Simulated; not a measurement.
# Direct or indirect: CaSe (Fm-3m)

```
Se Ca
1.0
     0.00000    2.95600    2.95600
     2.95600    0.00000    2.95600
     2.95600    2.95600    0.00000
Se Ca
1 1
Direct
  0.50000 0.50000 0.50000
  0.00000 0.00000 0.00000
```

Method: PBEsol, independent particles, without spin-orbit coupling, line width 0.1 eV (Gaussian). The band structure gives a fundamental gap of 1.94 eV. The spectrum of vertical transitions near the edge:

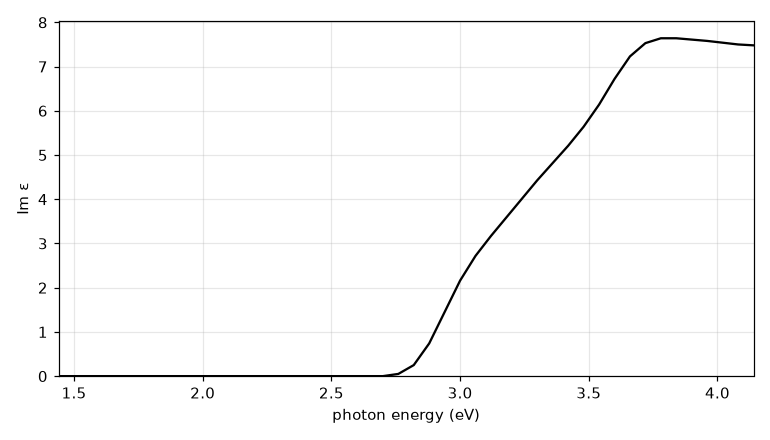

Is the gap direct or indirect, and about where do vertical transitions set in?

Indirect, by the band path, whose least direct gap is 2.88 eV. The curves fit this: they stay near zero above 1.94 eV and rise only from about 2.9 eV, though a forbidden direct transition would look alike. Lines are broadened by 0.1 eV, which spreads the edge, and phonons, which would give weak absorption from the fundamental gap up, are left out.

Run times and hardware (PBEsol, CaSe, 2 atoms, k-mesh 7×7×7, cutoff 420 eV), all on 4 threads of AMD EPYC 7B13 (Zen 3), shared host:

| run | dense mesh | wall time |
| --- | --- | --- |
| SCF and bands | – | 0.72 s |
| SCF and optical response | 8×8×8 | 4.8 s |

[Logs are printed without paths, hosts, clocks, repeated set-up lines and the standing remarks that a program may print on its own settings, such as how far it seeks lower states.]
